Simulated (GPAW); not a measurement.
# AgCl (P2_1/m): the Cl K absorption edge

Aim: the near-edge shape at the Cl K edge of AgCl (P2_1/m), and what the core hole does to it.

Program: GPAW 26.7.0. Level of theory: X-ray absorption from dipole matrix elements to empty bands, plane-wave PAW LDA. Results are calculated unless marked as measured.

**1. Starting point**

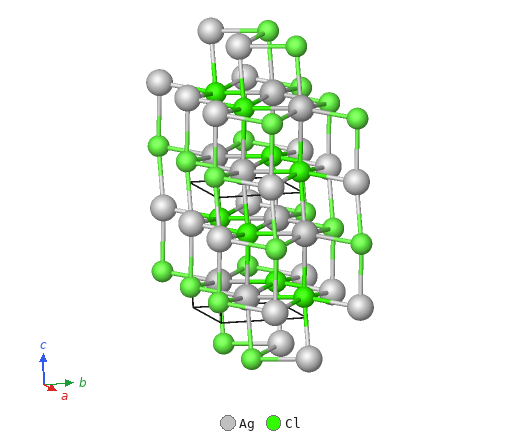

The cell as given, slightly off an axis (silver light grey, chlorine green). 2×1×2 cells are drawn. Some periodic images of atoms are drawn too.

Structure file:

```
Ag Cl
1.0
     3.92688    0.00000    0.00000
     0.00000    4.00305    0.00000
    -0.54915    0.00000    5.57242
Ag Cl
2 2
Direct
  0.81598 0.75000 0.78192
  0.18402 0.25000 0.21808
  0.29234 0.25000 0.73744
  0.70766 0.75000 0.26256
```

**2. Ground state of the crystal**

The ground state comes first: it tells whether the system has a gap, which decides how the excited electron is treated.

Input file scf.py:

```python
import numpy as np
from ase import Atoms
from ase.parallel import parprint, paropen
from gpaw import GPAW, PW, FermiDirac, Mixer, MixerDif, setup_paths
from gpaw.test import gen
setup_paths.insert(0, '.')
gen('Cl', name='nch1s', xcname='LDA', corehole=(1, 0, 0), write_xml=True)
from gpaw.mpi import world
world.barrier()

atoms = Atoms('Ag2Cl2',
    cell=[[3.926879, 0, 0],
     [0, 4.003047, 0],
     [-0.549155, 0, 5.572425]],
    scaled_positions=[[0.815981, 0.75, 0.781919],
     [0.184019, 0.25, 0.218081],
     [0.292342, 0.25, 0.737436],
     [0.707658, 0.75, 0.262564]],
    pbc=True)
atoms.calc = calc = GPAW(legacy_gpaw=True, mode=PW(430), xc='LDA', setups={2: 'nch1s'},
    kpts={'size': (6, 6, 5), 'gamma': True}, occupations=FermiDirac(0.05),
    charge=0, mixer=Mixer(0.1, 5, 50), maxiter=150,
    convergence={'density': 0.0001}, txt='scf.txt')
energy = atoms.get_potential_energy() + calc.get_reference_energy()
ef = calc.get_fermi_level()
out = dict(energy=energy, fermi=ef, forces=atoms.get_forces().tolist())
parprint(f'all-electron energy {energy:.4f} eV, Fermi level {ef:.4f} eV')
ev = np.array([[calc.get_eigenvalues(k, s) for k in range(len(calc.get_ibz_k_points()))] for s in range(calc.get_number_of_spins())])
out['homo'], out['lumo'], out['counts'] = ev[ev < ef].max(), ev[ev > ef].min(), sorted(set((ev < ef).sum((0, 2)).tolist()))
out['filled'] = (ev[:, 0] < ef).sum(1).tolist()
import json
with paropen('out.json', 'w') as f:
    json.dump(out, f)
```

Command:

```bash
> OMP_NUM_THREADS=1 mpirun -n 4 gpaw python scf.py
```

Numbers of over 12 decimals in the logs are rounded to 6 here.

Output:

```text
Input parameters:
  convergence: {density: 0.0001}
  kpts: {gamma: True,
         size: (6, 6, 5)}
  maxiter: 150
  mixer: {backend: pulay,
          beta: 0.1,
          method: separate,
          nmaxold: 5,
          weight: 50}
  mode: {ecut: 430.0,
         name: pw}
  occupations: {fixmagmom: False,
                name: fermi-dirac,
                width: 0.05}
  setups: {2: nch1s}

Initialize ...

[... PAW data sets ...]

Reference energy: -313967.323777  # eV

Spin-paired calculation

[... convergence settings ...]
Symmetries present (total): 1
  [... symmetry matrices ...]

180 k-points: 6 x 6 x 5 Monkhorst-Pack grid + [1/12,1/12,0.000000]
92 k-points in the irreducible part of the Brillouin zone
       k-points in crystal coordinates                weights
   0:     0.00000000    0.00000000    0.00000000          1/180
   1:     0.00000000    0.00000000    0.20000000          2/180
   2:     0.00000000    0.00000000    0.40000000          2/180
   3:     0.00000000    0.16666667   -0.40000000          2/180
   4:     0.00000000    0.16666667   -0.20000000          2/180
   5:     0.00000000    0.16666667    0.00000000          2/180
   6:     0.00000000    0.16666667    0.20000000          2/180
   7:     0.00000000    0.16666667    0.40000000          2/180
   8:     0.00000000    0.33333333   -0.40000000          2/180
   9:     0.00000000    0.33333333   -0.20000000          2/180
          ...
  91:     0.50000000    0.50000000    0.40000000          2/180

Wave functions: Plane wave expansion
  Cutoff energy: 430.000 eV
  Number of coefficients (min, max): 1745, 1787
  Pulay-stress correction: 0.000000 eV/Ang^3 (de/decut=0.000000)
  Using FFTW library
  Wavefunction extrapolation:
    Improved wavefunction reuse through dual PAW basis

Occupation numbers: Fermi-Dirac:
  width: 0.0500  # eV

Eigensolver
   Davidson(niter=2)

Densities:
  Coarse grid: 20*20*27 grid
  Fine grid: 40*40*54 grid
  Total Charge: 0.000000

Density mixing:
  Method: separate
  Backend: pulay
  Linear mixing parameter: 0.1
  old densities: 5
  Width of damping distribution: 1.1
  Damping of long wavelength oscillations: 50

[... Hamiltonian set-up ...]
Number of atoms: 4
Number of atomic orbitals: 32
Number of bands in calculation: 32
Number of valence electrons: 48
Bands to converge: occupied

... initialized

Initializing position-dependent things.

Density initialized from atomic densities
Creating initial wave functions:
  32 bands from LCAO basis set

              Ag
        Cl

             Cl
       Ag

Atomic positions and initial magnetic moments

Positions:
   0 Ag     2.774864    3.002285    4.357185    ( 0.0000,  0.0000,  0.0000)
   1 Ag     0.602860    1.000762    1.215240    ( 0.0000,  0.0000,  0.0000)
   2 Cl     0.743025    1.000762    4.109307    ( 0.0000,  0.0000,  0.0000)
   3 Cl     2.634699    3.002285    1.463118    ( 0.0000,  0.0000,  0.0000)

Unit cell:
           periodic     x           y           z      points  spacing
  1. axis:    yes    3.926879    0.000000    0.000000    20     0.1954
  2. axis:    yes    0.000000    4.003047    0.000000    20     0.2002
  3. axis:    yes   -0.549155    0.000000    5.572425    27     0.2064

  Lengths:   3.926879   4.003047   5.599419
  Angles:   90.000000  95.628249  90.000000

Effective grid spacing dv^(1/3) = 0.2009

iter:   1   -13.731610
iter:   2   -13.614948   -1.84  -1.58
iter:   3   -13.438397   -2.13  -1.65
iter:   4   -13.438349   -3.82  -1.88
iter:   5   -13.449445c  -3.06  -1.88
iter:   6   -13.433492c  -3.50  -2.03
iter:   7   -13.420113   -3.43  -2.60
iter:   8   -13.418962c  -4.21  -3.05
iter:   9   -13.418928c  -5.37  -3.32
iter:  10   -13.418806c  -5.14  -3.56
iter:  11   -13.418807c  -6.57  -4.38c
iter:  12   -13.418806c  -7.68c -4.49c

Converged after 12 iterations.

Dipole moment: (0.000000, 0.000000, -0.000000) |e|*Ang

Energy contributions relative to reference atoms: (reference = -313967.323777)

Kinetic:         +6.206483
Potential:       -7.574494
External:        +0.000000
XC:             -12.101669
Entropy (-ST):   -0.000086
Local:           +0.050918
SIC:             +0.000000
--------------------------
Free energy:    -13.418850
Extrapolated:   -13.418806

Showing only first 2 kpts
 Kpt  Band  Eigenvalues  Occupancy
  0    22      1.69906    2.00000
  0    23      1.91419    2.00000
  0    24      3.87095    0.02183
  0    25      5.69687    0.00000

  1    22      1.78045    2.00000
  1    23      2.08258    2.00000
  1    24      4.54875    0.00000
  1    25      6.00889    0.00000

Fermi level: 3.64561

Gap: 0.549 eV
Transition (v -> c):
  (s=0, k=78, n=23, [0.50, 0.00, 0.40]) -> (s=0, k=0, n=24, [0.00, 0.00, 0.00])
Direct/indirect transitions are different
Direct gap: 1.957 eV
Transition at: (s=0, k=0, n=23, [0.00, 0.00, 0.00])

Forces in eV/Ang:
  0 Ag   -0.02418    0.00000   -0.01734
  1 Ag    0.02418   -0.00000    0.01734
  2 Cl   -0.10551   -0.00000    0.09395
  3 Cl    0.10551    0.00000   -0.09395
Scalar-relativistic atomic LDA calculation for Cl (Chlorine, Z=17)
Core hole in 1s state (1s occupation: 2.0)
450 radial gridpoints.
|------------------------------------------------|
|------------------------------------------------|
[... the atom generator's iteration count ...]

Energy contributions:
-------------------------
Kinetic:     +461.711596
XC:           -26.712365
Potential:   -895.068763
-------------------------
Total:       -460.069532

state      eigenvalue         ekin         rmax
-----------------------------------------------
1s^2.0 :  -100.742161   137.761138        0.060
2s^2.0 :    -9.249220    21.499282        0.363
2p^6.0 :    -7.042117    20.643037        0.301
3s^2.0 :    -0.760282     3.449200        1.278
3p^5.0 :    -0.319739     2.486826        1.424
-----------------------------------------------
(units: Bohr and Hartree)

Generating PAW setup
Kinetic energy of the core from tauc = 443.785911
Cutoffs:
rc(s)=1.500
rc(p)=1.500
rc(d)=1.500
rc(vbar)=1.350
rc(comp)=1.500
rc(nct)=1.500

Kinetic energy of the core states: 442.379064
Charge: 0.0
Core electrons: 10.0
Valence electrons: 7.0
Pseudo-core charge: 0.174518
Shape function alpha=4.444
Pseudo-electron charge 7.502891
state    eigenvalue         norm
--------------------------------
3s(2) :    -0.760282     1.143215
*s    :     0.239718
3p(5) :    -0.319739     1.008389
*p    :     0.680261
*d    :     0.000000
--------------------------------

Diagonalizing with gridspacing h=0.050

state   all-electron     PAW
-------------------------------
3s:      -0.760282    -0.760987
3p:      -0.319739    -0.320416
*d:                    0.046341
*f:                    0.076040
-------------------------------
all-electron energy -313980.7426 eV, Fermi level 3.6456 eV
```

The job ended after 18 s (4 MPI ranks of Arm Neoverse V2, shared host; peak memory 0.21 GiB; 69 s of CPU time).

The mesh shows a gap of 0.55 eV, so the hole is first treated in a charged cell, without the excited electron.

**3. Spectrum without a core hole, Cl atom 3**

This cheap baseline ignores the attraction of the hole: it shows the absorber's empty states as they are in the ground state. The data set with a hole of occupation 0 only carries the core orbital.

The absorber has 3 Ag at 2.77 Å, 2 Ag at 2.86 Å and 1 Ag at 2.90 Å (distorted octahedral, site symmetry m).

Input file xas.py:

```python
import numpy as np
from ase import Atoms
from ase.parallel import parprint, paropen
from gpaw import GPAW, PW, FermiDirac, Mixer, MixerDif, setup_paths
from gpaw.test import gen
setup_paths.insert(0, '.')
gen('Cl', name='nch1s', xcname='LDA', corehole=(1, 0, 0), write_xml=True)
from gpaw.mpi import world
world.barrier()

atoms = Atoms('Ag2Cl2',
    cell=[[3.926879, 0, 0],
     [0, 4.003047, 0],
     [-0.549155, 0, 5.572425]],
    scaled_positions=[[0.815981, 0.75, 0.781919],
     [0.184019, 0.25, 0.218081],
     [0.292342, 0.25, 0.737436],
     [0.707658, 0.75, 0.262564]],
    pbc=True)
atoms.calc = calc = GPAW(legacy_gpaw=True, mode=PW(430), xc='LDA', setups={2: 'nch1s'},
    kpts={'size': (6, 6, 5), 'gamma': True}, occupations=FermiDirac(0.02),
    charge=0, mixer=Mixer(0.1, 5, 50), maxiter=150,
    convergence={'density': 0.0001}, txt='scf.txt')
energy = atoms.get_potential_energy() + calc.get_reference_energy()
ef = calc.get_fermi_level()
out = dict(energy=energy, fermi=ef, forces=atoms.get_forces().tolist())
parprint(f'all-electron energy {energy:.4f} eV, Fermi level {ef:.4f} eV')
ev = np.array([[calc.get_eigenvalues(k, s) for k in range(len(calc.get_ibz_k_points()))] for s in range(calc.get_number_of_spins())])
out['homo'], out['lumo'], out['counts'] = ev[ev < ef].max(), ev[ev > ef].min(), sorted(set((ev < ef).sum((0, 2)).tolist()))
out['filled'] = (ev[:, 0] < ef).sum(1).tolist()

from ase.units import Ha
from gpaw.xas import dipole_matrix_elements
nb = int(calc.get_number_of_electrons() / 2) + 55
top, nb = nb, nb + 8 + nb // 12
nscf = calc.fixed_density(kpts={'size': (4, 4, 3), 'gamma': True}, nbands=nb,
    convergence={'bands': top, 'eigenstates': 1e-5}, maxiter=60, txt='nscf.txt')
cell = atoms.cell.array
ops = [cell.T @ U.T @ np.linalg.inv(cell.T) for U in nscf.wfs.kd.symmetry.op_scc]
filled = [24]  # bands filled in the ground state, by spin
E = np.arange(-25, 34, 0.1)
fwhm = np.interp(E, [4, 25], [0.9, 3.5])
Y, X, zero, highest = 0, 0, 1e9, 1e9
for spin in range(nscf.get_number_of_spins()):
    wfs = nscf.wfs
    A = dipole_matrix_elements(wfs.setups[2])
    eps = np.zeros((wfs.kd.nibzkpts, nb))
    d = np.zeros((3, A.shape[1], wfs.kd.nibzkpts, nb), complex)
    for kpt in wfs.kpt_u:
        if kpt.s == spin and 2 in kpt.P_ani:
            eps[kpt.k] = kpt.eps_n * Ha
            d[:, :, kpt.k] = (kpt.weight * wfs.nspins / 2) ** 0.5 * np.inner(A, kpt.P_ani[2])
    world.sum(eps)
    world.sum(d)
    T = np.einsum('amkn,bmkn->abkn', d, d.conj()).real
    T = sum(np.einsum('ai,ijkn,bj->abkn', R, T, R) for R in ops) / len(ops)
    empty = np.ones_like(eps, bool) & (np.arange(nb) >= filled[spin])
    zero, highest = min(zero, eps[empty].min()), min(highest, eps[:, top - 1].min())
    lines = [(eps, T, empty)] if spin == 0 else lines + [(eps, T, empty)]
for eps, T, empty in lines:
    f = np.einsum('aakn->akn', T).reshape(3, -1)
    x = eps.ravel() - zero
    w = np.interp(x, E, fwhm) / 2.35482
    g = np.exp(-0.5 * ((E[:, None] - x) / w) ** 2) / (w * (2 * np.pi) ** 0.5)
    Y = Y + (f * empty.ravel()) @ g.T
    X = X + (f * ~empty.ravel()) @ g.T
out.update(E=E.round(2).tolist(), xas=Y.tolist(), xes=X.tolist(), zero=zero, valid=highest - zero, nk=len(eps), nb=nb)
for i in range(0, len(E), 10):
    parprint(f'{E[i]:7.2f}', *(f'{v:10.3e}' for v in Y[:, i]))
import json
with paropen('out.json', 'w') as f:
    json.dump(out, f)
```

Command:

```bash
> OMP_NUM_THREADS=1 mpirun -n 4 gpaw python xas.py
```

Output:

```text
Input parameters:
  convergence: {density: 0.0001}
  kpts: {gamma: True,
         size: (6, 6, 5)}
  maxiter: 150
  mixer: {backend: pulay,
          beta: 0.1,
          method: separate,
          nmaxold: 5,
          weight: 50}
  mode: {ecut: 430.0,
         name: pw}
  occupations: {fixmagmom: False,
                name: fermi-dirac,
                width: 0.02}
  setups: {2: nch1s}

Initialize ...

[...]
*p    :     0.680261
*d    :     0.000000
--------------------------------

Diagonalizing with gridspacing h=0.050

state   all-electron     PAW
-------------------------------
3s:      -0.760282    -0.760987
3p:      -0.319739    -0.320416
*d:                    0.046341
*f:                    0.076040
-------------------------------
all-electron energy -313980.7426 eV, Fermi level 3.6072 eV
[...]
32.00  1.745e-06  1.883e-06  1.843e-06
  33.00  1.687e-06  1.747e-06  1.821e-06
[key lines of the parts left out:]
Converged after 12 iterations.
Dipole moment: (0.000000, 0.000000, -0.000000) |e|*Ang
Free energy:    -13.418837
Fermi level: 3.60722
```

It took 28 s on 4 MPI ranks; peak memory 0.27 GiB; 1.9 min of CPU time.

The Cl K spectrum, Cl atom 3, no core hole (energy from the lowest empty level; intensity scaled to a mean of 1 over the first 20 eV; polarised curves are means over the symmetry-equivalent atoms):

```
E (eV)  isotropic  ε ∥ x  ε ∥ y  ε ∥ z
  -2.0       0.00   0.00   0.00   0.00
  -0.5       0.00   0.00   0.00   0.00
   1.0       0.11   0.09   0.09   0.14
   2.5       1.39   1.58   1.19   1.41
   4.0       1.19   1.04   1.48   1.07
   5.5       1.30   1.29   1.37   1.26
   7.0       2.21   2.18   2.25   2.20
   8.5       1.42   1.42   1.38   1.47
  10.0       0.66   0.65   0.67   0.66
  11.5       0.59   0.60   0.49   0.67
  13.0       0.45   0.47   0.42   0.45
  14.5       0.64   0.69   0.63   0.61
  16.0       0.95   0.91   0.98   0.95
  17.5       1.12   1.06   1.20   1.11
  19.0       1.10   1.12   1.15   1.01
  20.5       1.07   1.07   1.04   1.11
  22.0       0.95   0.92   0.86   1.07
  23.5       0.90   0.87   0.84   0.97
  25.0       1.05   1.06   1.03   1.06
  26.5       1.35   1.43   1.36   1.25
  28.0       1.46   1.54   1.50   1.33
  29.5       1.24   1.22   1.29   1.19
  31.0       0.99   0.95   1.05   0.99
```

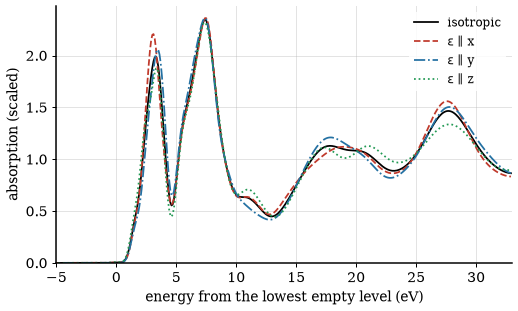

The Cl K edge, Cl atom 3, no core hole: main maxima at 3.3, 7.4 and 17.8 eV.

Main maxima below 24 eV (height): 3.3 eV (1.99), 7.4 eV (2.35) and 17.8 eV (1.13). A K edge sees empty p states on the absorber.

The same matrix elements for filled bands give the Cl K emission of Cl atom 3 (ground-state approximation; energy from the lowest empty level, largest value 1):

```
E (eV)  emission
 -24.0      0.00
 -22.5      0.00
 -21.0      0.00
 -19.5      0.00
 -18.0      0.00
 -16.5      0.00
 -15.0      0.00
 -13.5      0.00
 -12.0      0.00
 -10.5      0.00
  -9.0      0.00
  -7.5      0.00
  -6.0      0.04
  -4.5      0.97
  -3.0      0.25
  -1.5      0.54
   0.0      0.03
   1.5      0.00
   3.0      0.00
```

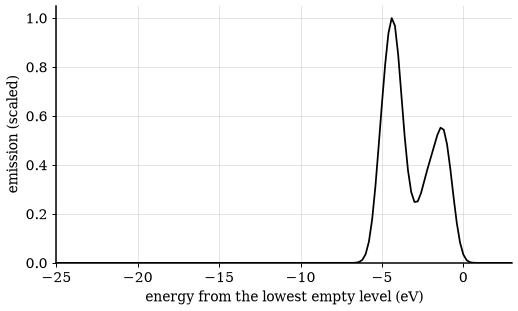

X-ray emission from the filled bands.

Emission maxima: -4.4 eV (1.00) and -1.4 eV (0.55).

**4. Reference energy of the supercell**

The photon energy needs a difference of total energies, so the cell and mesh of the coming hole run are first run without a hole.

scf.py: that of step 2 with these lines changed.

```diff
@@ -10,13 +10,25 @@
 
-atoms = Atoms('Ag2Cl2',
-    cell=[[3.926879, 0, 0],
-     [0, 4.003047, 0],
-     [-0.549155, 0, 5.572425]],
-    scaled_positions=[[0.815981, 0.75, 0.781919],
-     [0.184019, 0.25, 0.218081],
-     [0.292342, 0.25, 0.737436],
-     [0.707658, 0.75, 0.262564]],
+atoms = Atoms('Ag8Cl8',
+    cell=[[3.377724, 4.003047, 5.572425],
+     [-3.377724, 4.003047, -5.572425],
+     [-7.853758, 0, 0]],
+    scaled_positions=[[0.7659595, 0.9840405, 0.982969],
+     [0.7659595, 0.9840405, 0.482969],
+     [0.2659595, 0.4840405, 0.982969],
+     [0.2659595, 0.4840405, 0.482969],
+     [0.2340405, 0.0159595, 0.017031],
+     [0.2340405, 0.0159595, 0.517031],
+     [0.7340405, 0.5159595, 0.017031],
+     [0.7340405, 0.5159595, 0.517031],
+     [0.493718, 0.756282, 0.222547],
+     [0.493718, 0.756282, 0.722547],
+     [0.993718, 0.256282, 0.222547],
+     [0.993718, 0.256282, 0.722547],
+     [0.506282, 0.243718, 0.777453],
+     [0.506282, 0.243718, 0.277453],
+     [0.006282, 0.743718, 0.777453],
+     [0.006282, 0.743718, 0.277453]],
     pbc=True)
-atoms.calc = calc = GPAW(legacy_gpaw=True, mode=PW(430), xc='LDA', setups={2: 'nch1s'},
-    kpts={'size': (6, 6, 5), 'gamma': True}, occupations=FermiDirac(0.05),
+atoms.calc = calc = GPAW(legacy_gpaw=True, mode=PW(430), xc='LDA', setups={8: 'nch1s'},
+    kpts={'size': (2, 2, 2), 'gamma': True}, occupations=FermiDirac(0.02),
     charge=0, mixer=Mixer(0.1, 5, 50), maxiter=150,
```

Command:

```bash
> OMP_NUM_THREADS=1 mpirun -n 4 gpaw python scf.py
```

Output:

```text
Input parameters:
  convergence: {density: 0.0001}
  kpts: {gamma: True,
         size: (2, 2, 2)}
  maxiter: 150
  mixer: {backend: pulay,
          beta: 0.1,
          method: separate,
          nmaxold: 5,
          weight: 50}
  mode: {ecut: 430.0,
         name: pw}
  occupations: {fixmagmom: False,
                name: fermi-dirac,
                width: 0.02}
  setups: {8: nch1s}

Initialize ...

[...]
3s(2) :    -0.760282     1.143215
*s    :     0.239718
3p(5) :    -0.319739     1.008389
*p    :     0.680261
*d    :     0.000000
--------------------------------

Diagonalizing with gridspacing h=0.050

state   all-electron     PAW
-------------------------------
3s:      -0.760282    -0.760987
3p:      -0.319739    -0.320416
*d:                    0.046341
*f:                    0.076040
-------------------------------
all-electron energy -1255922.8728 eV, Fermi level 3.6056 eV
[key lines of the parts left out:]
Converged after 15 iterations.
Dipole moment: (-0.000000, -0.000000, 0.000000) |e|*Ang
Free energy:    -53.577675
Fermi level: 3.60564
```

Wall time 57 s (4 MPI ranks); peak memory 0.39 GiB.

Reference energy: -1255922.873 eV with the cores included.

(Continued in part 2 of 3.)

[Banner, clock and machine lines of the logs are left out without a mark of their own.]

[Logs are printed without paths, hosts, clocks, repeated set-up lines and the standing remarks that a program may print on its own settings, such as how far it seeks lower states.]

[Hosts, paths, dates, database ids (printed as entryN), source tags and the programs' standing remarks are cut or masked in the printed files.]

[Lists of maxima count a maximum above −3 eV only where it reaches 4 % of the highest in the window and stands out from its surroundings by 2 % of it (1.5 % where it reaches 55 %); shoulders and weaker maxima are passed over, and of the rest the first, up to two pre-edge ones and the few strongest are named.]
